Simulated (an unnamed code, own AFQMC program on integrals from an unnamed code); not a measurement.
# The fluorine atom (doublet): AFQMC on the coupled-cluster ladder, aug-cc-pVDZ, part 2 of 2

unnamed code, Gaussian basis, and an in-house AFQMC program on its integrals; all values are calculated; aug-cc-pVDZ, frozen cores. The steps go on from the part before.

### Step 13. CCSDTQ on UHF

Input file in.yaml:

```yaml
crystal:
  periodic: [false, false, false]
  atoms:
    - {symbol: F, position_ang: [0.000000, 0.000000, 0.000000]}
basis:
  gaussian: {orbitals: aug-cc-pVDZ}
magnetization: {spin_polarized: true, initial_magnetization: 1}
correlation: {method: ccsdtq, electrons: outside_noble_gas}
```

Command:

```sh
dft run in.yaml --threads 1 --pin off --events-out ev --progress --plain --max-ram 24576MiB --backend cuda --devices 0, --max-vram 18GiB
```

Log:

```text
Functional definition: HF
  name "HF"
  cite "Fock, Z. Phys. 61, 126 (1930) doi:10.1007/BF01340294"
  parent pbe
  exchange = exact_x
  correlation = 0
183 factors; integrals over basis functions are off by at most 5.4e-8 eV
mean field evaluation 1: about -2704.1152 eV, gradient 7.3e0 eV
mean field evaluation 2: about -2704.1156 eV, gradient 7.3e0 eV
mean field evaluation 4: about -2704.2942 eV, gradient 7.5e-1 eV
mean field evaluation 8: about -2704.2973 eV, gradient 1.7e-5 eV
mean field evaluation 16: about -2704.2969 eV, gradient 1.9e-1 eV
mean field evaluation 32: about -2704.2973 eV, gradient 2.7e-6 eV
mean field evaluation 64: about -2704.2973 eV, gradient 1.4e-3 eV
mean field -2704.29727431 eV, -99.3810917925 hartree, gradient 7.6e-7 eV, S^2 0.753642; 4 other end points of the search recorded, 0 dependent functions left out
1 core orbitals not correlated: weight in the atoms' cores, before any rotation towards them, 1.000 or more for the frozen orbitals, at most 0.000 for the correlated occupied ones
reference -2704.29727431 eV, -99.3810917925 hartree; 4, 3 occupied and 18, 19 virtual orbitals, 183 factors
second order -4.20707817 eV of doubles, -0.00000000 eV of singles
cycle   1  -4.44254297 eV  change   -2.4e-1 eV  update   3.9e-2
cycle   2  -4.55546978 eV  change   -1.1e-1 eV  update   1.5e-2
cycle   3  -4.60658260 eV  change   -5.1e-2 eV  update   7.2e-3
cycle   4  -4.60595564 eV  change    6.3e-4 eV  update   2.8e-3
cycle   5  -4.60384263 eV  change    2.1e-3 eV  update   1.7e-3
cycle   6  -4.60597296 eV  change   -2.1e-3 eV  update   8.0e-4
cycle   7  -4.60583755 eV  change    1.4e-4 eV  update   6.9e-4
cycle   8  -4.60581003 eV  change    2.8e-5 eV  update   2.0e-4
cycle   9  -4.60582924 eV  change   -1.9e-5 eV  update   1.2e-4
cycle  10  -4.60581832 eV  change    1.1e-5 eV  update   4.0e-5
cycle  11  -4.60582319 eV  change   -4.9e-6 eV  update   9.1e-6
cycle  12  -4.60582178 eV  change    1.4e-6 eV  update   5.9e-6
cycle  13  -4.60582252 eV  change   -7.4e-7 eV  update   1.4e-6
cycle  14  -4.60582293 eV  change   -4.1e-7 eV  update   6.9e-7
Total energy: -2708.90309724 eV, -99.5503526631 hartree
```

Wall time 7 s (1 × NVIDIA H100 80GB HBM3 with 1 thread of AMD EPYC 7R13 (Zen 3), shared host).

From the report: ⟨S²⟩ of the determinant 0.754 (pure doublet: 0.75); correlation -4.6058 eV; T1 0.008; largest double amplitude 0.04.

### Step 14. Phaseless AFQMC, CISD trial on UHF

It reads the integrals that the CCSD(T) run on this determinant wrote.

Command:

```sh
afqmc ham --method phaseless --trial cisd --walkers 4000 --populations 20 --least-time 60 --time-step 0.005 --steps-per-block 50 --equilibration-blocks 28 --max-blocks 4000 --target-error 0.0001 --factor-cut 1e-05 --start spin_pure --seed 8598 --release-times 0.24,0.5,1,1.5 --release-step 0.02 --release-every 3 --taylor-order 6
```

Log:

```text
orbitals 22  electrons 4 3  factors 120 of 122
reference energy -99.38109177 Eh
CCSD correlation -0.16665558 Eh in 9 cycles, weight of the determinant in the CISD state 0.9643
energy of the start -99.547711 Eh
 block  time / (1/Eh)  mean weight  energy / Eh
     1     0.250  1.0001  -99.547950
     2     0.500  0.9999  -99.549004
     3     0.750  0.9996  -99.549718
     4     1.000  0.9998  -99.550038
     5     1.250  0.9998  -99.550091
     6     1.500  0.9998  -99.550244
     7     1.750  0.9998  -99.550358
     8     2.000  1.0004  -99.550294
     9     2.250  0.9999  -99.550356
    10     2.500  1.0001  -99.550394
    11     2.750  0.9997  -99.550582
    13     3.250  0.9999  -99.550274
    15     3.750  1.0000  -99.550156
    17     4.250  0.9999  -99.550174
    19     4.750  1.0000  -99.550212
    21     5.250  1.0001  -99.550177
    23     5.750  0.9998  -99.550259
    25     6.250  1.0003  -99.550114
    27     6.750  0.9996  -99.550270
    29     7.250  1.0001  -99.549927
    31     7.750  0.9995  -99.550002
    33     8.250  0.9997  -99.550143
    35     8.750  1.0002  -99.550173
    37     9.250  0.9996  -99.550246
    39     9.750  1.0003  -99.550564
    41    10.250  1.0000  -99.550300
    43    10.750  1.0003  -99.550139
    45    11.250  0.9999  -99.550305
    47    11.750  1.0001  -99.549934
    49    12.250  1.0003  -99.550163
    51    12.750  1.0001  -99.550004
    53    13.250  1.0002  -99.550488
    55    13.750  1.0000  -99.550076
    57    14.250  1.0000  -99.546297
    59    14.750  1.0001  -99.549991
    61    15.250  1.0002  -99.550050
    63    15.750  1.0001  -99.550288
    65    16.250  1.0003  -99.550345
    67    16.750  1.0001  -99.550478
    69    17.250  1.0000  -99.550021
    71    17.750  1.0000  -99.550622
    73    18.250  1.0002  -99.549834
    75    18.750  1.0000  -99.550148
    77    19.250  0.9994  -99.550244
    79    19.750  1.0004  -99.550263
    81    20.250  1.0003  -99.550268
    83    20.750  1.0003  -99.550101
    85    21.250  1.0000  -99.550338
    87    21.750  0.9999  -99.550073
error from the spread of 20 populations
released: time / (1/Eh)  energy / Eh  error  mean overlap
  0.24  -99.550284  0.000024  0.9974
  0.50  -99.550377  0.000040  0.9983
  1.00  -99.550345  0.000034  1.0006
  1.50  -99.550315  0.000048  0.9988
energy -99.550128 +/- 0.000091 Eh
```

Energy -2708.8970 ± 0.0025 eV. Caveats: constraint bias not in the error.

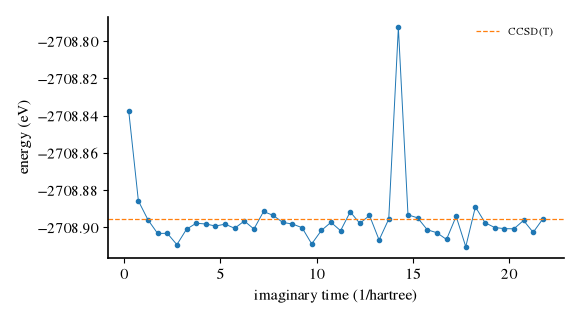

Block energies along the walk.

### Step 15. Phaseless AFQMC, single-determinant trial on UHF

It reads the integrals that the CCSD(T) run on this determinant wrote.

Command:

```sh
afqmc ham --method phaseless --trial hf --walkers 4000 --populations 20 --least-time 40 --time-step 0.005 --steps-per-block 20 --equilibration-blocks 112 --max-blocks 4000 --target-error 0.00048 --factor-cut 1e-05 --start spin_pure --seed 7417 --taylor-order 6
```

Log:

```text
orbitals 22  electrons 4 3  factors 120 of 122
reference energy -99.38109177 Eh
CCSD correlation -0.16665558 Eh in 9 cycles, weight of the determinant in the CISD state 0.9643
energy of the start -99.381182 Eh
 block  time / (1/Eh)  mean weight  energy / Eh
     1     0.100  1.0015  -99.451856
     2     0.200  1.0018  -99.489561
     3     0.300  1.0016  -99.510065
     4     0.400  1.0017  -99.527030
     5     0.500  1.0008  -99.534580
     6     0.600  1.0008  -99.539868
     7     0.700  1.0011  -99.542787
     8     0.800  1.0005  -99.543061
     9     0.900  1.0002  -99.539512
    10     1.000  1.0001  -99.542973
    11     1.100  1.0004  -99.547253
    16     1.600  1.0000  -99.552896
    21     2.100  0.9999  -99.551756
    26     2.600  0.9998  -99.545774
    31     3.100  0.9999  -99.543205
    36     3.600  1.0002  -99.548720
    41     4.100  1.0000  -99.550312
    46     4.600  0.9996  -99.550372
    51     5.100  0.9999  -99.549025
    56     5.600  1.0000  -99.549540
    61     6.100  0.9996  -99.544267
    66     6.600  0.9998  -99.550565
    71     7.100  1.0004  -99.554030
    76     7.600  1.0000  -99.553607
    81     8.100  1.0003  -99.550748
    86     8.600  1.0000  -99.547597
    91     9.100  1.0001  -99.555902
    96     9.600  1.0000  -99.553783
   101    10.100  0.9998  -99.549058
   106    10.600  1.0001  -99.549884
   111    11.100  1.0000  -99.549779
   116    11.600  1.0000  -99.548871
   121    12.100  0.9993  -99.547472
   126    12.600  1.0000  -99.551192
   131    13.100  1.0001  -99.554658
   136    13.600  1.0000  -99.546986
   141    14.100  1.0004  -99.545864
   146    14.600  1.0001  -99.550962
   151    15.100  1.0003  -99.550517
   156    15.600  0.9996  -99.549410
   161    16.100  0.9996  -99.552754
   166    16.600  1.0004  -99.542016
   171    17.100  1.0003  -99.541100
   176    17.600  0.9997  -99.548569
   181    18.100  0.9997  -99.547919
   186    18.600  0.9999  -99.546616
   191    19.100  0.9999  -99.547700
   196    19.600  1.0007  -99.548428
   201    20.100  0.9999  -99.547586
   206    20.600  1.0001  -99.548333
   211    21.100  1.0003  -99.546838
   216    21.600  0.9994  -99.551376
   221    22.100  1.0002  -99.547176
error from the spread of 20 populations
energy -99.548245 +/- 0.000467 Eh
```

Hardware: 1 × NVIDIA H100 80GB HBM3 with 2 threads of AMD EPYC 7R13 (Zen 3), shared host.

Energy -2708.8457 ± 0.0127 eV. Caveats: constraint bias not in the error.

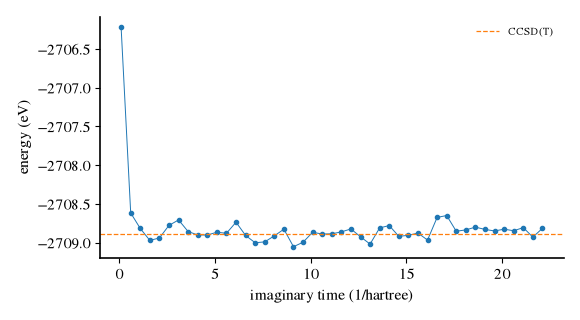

Block energies along the walk.

### Step 16. Free-projection AFQMC, CISD trial on UHF

It reads the integrals that the CCSD(T) run on this determinant wrote.

Command:

```sh
afqmc ham --method free --trial cisd --walkers 4000 --time-step 0.03 --max-blocks 4000 --target-error 0.00019 --factor-cut 1e-05 --seed 757 --times 0,0.3,0.6,1.2,1.8,2.4,3.6,4.8,6 --taylor-order 8
```

Log:

```text
orbitals 22  electrons 4 3  factors 120 of 122
reference energy -99.38109177 Eh
CCSD correlation -0.16665558 Eh in 9 cycles, weight of the determinant in the CISD state 0.9643
repeat  energy at the last time / Eh  error
    10  -99.550388  0.000123
    20  -99.550380  0.000111
    30  -99.550381  0.000084
time / (1/Eh)  energy / Eh  error  mean overlap
  0.00  -99.547746  0.000012  1.0369
  0.30  -99.549849  0.000018  1.0360
  0.60  -99.550183  0.000021  1.0351
  1.20  -99.550314  0.000022  1.0349
  1.80  -99.550390  0.000021  1.0358
  2.40  -99.550293  0.000027  1.0369
  3.60  -99.550334  0.000044  1.0408
  4.80  -99.550293  0.000045  1.0387
  6.00  -99.550384  0.000081  1.0429
energy -99.550384 +/- 0.000081 Eh
```

Energy -2708.9039 ± 0.0022 eV. Caveats: remainder of the start not in the error.

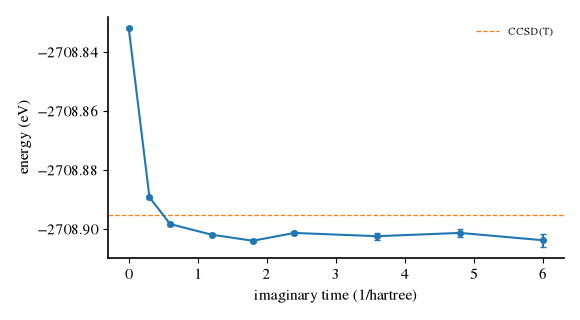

Energy against projection time, with error bars.

### Step 17. AFQMC on the ladder

The full CI on restricted orbitals is not used as the yardstick for these unrestricted rows.

On the UHF determinant, counted from CCSDTQ (a yardstick, not exact):

| level | energy (eV) | from CCSDTQ (kJ/mol) | statistical error (kJ/mol) |
| --- | --- | --- | --- |
| HF | -2704.2973 | +444.4 |  |
| MP2 | -2708.5043 | +38.5 |  |
| CCSD | -2708.8322 | +6.8 |  |
| CCSD(T) | -2708.8953 | +0.7 |  |
| CCSDT(Q) | -2708.9031 | 0.0 |  |
| CCSDTQ | -2708.9031 | 0.0 |  |
| Phaseless AFQMC, CISD trial, step 0.005, 4000 walkers | -2708.8970 | +0.6 | 0.2 |
| Phaseless AFQMC, single-determinant trial, step 0.005, 4000 walkers | -2708.8457 | +5.5 | 1.2 |
| Free-projection AFQMC, CISD trial, step 0.03, 4000 walkers | -2708.9039 | -0.1 | 0.2 |

The functionals' totals stand on their own zeros and serve differences with other points: PBE -2711.322 eV; r2SCAN -2712.878 eV; PBE0 -2711.517 eV; B3LYP -2714.050 eV; wB97M-V -2713.397 eV; B2PLYP -2712.312 eV.

### Step 18. Outcome

This closing draws on all 2 parts.

| quantity | value |
| --- | --- |
| CCSD(T) on UHF from CCSDTQ | +0.7 kJ/mol |
| Phaseless AFQMC, CISD trial on UHF from CCSDTQ | +0.6 ± 0.2 kJ/mol |
| Phaseless AFQMC, single-determinant trial on UHF from CCSDTQ | +5.5 ± 1.2 kJ/mol |
| Free-projection AFQMC, CISD trial on UHF from CCSDTQ | -0.1 ± 0.2 kJ/mol |

On UHF the phaseless walk with the CISD trial lies +0.6 kJ/mol from CCSDTQ, within three error bars. A single-determinant trial moves the result by +4.9 kJ/mol. Free projection has no constraint; at the last time it gives -0.1 ± 0.2 kJ/mol, and from a start that isn't spin pure other spins can mix in. Error bars are statistical and leave out the constraint, the time step and what remains of the start.
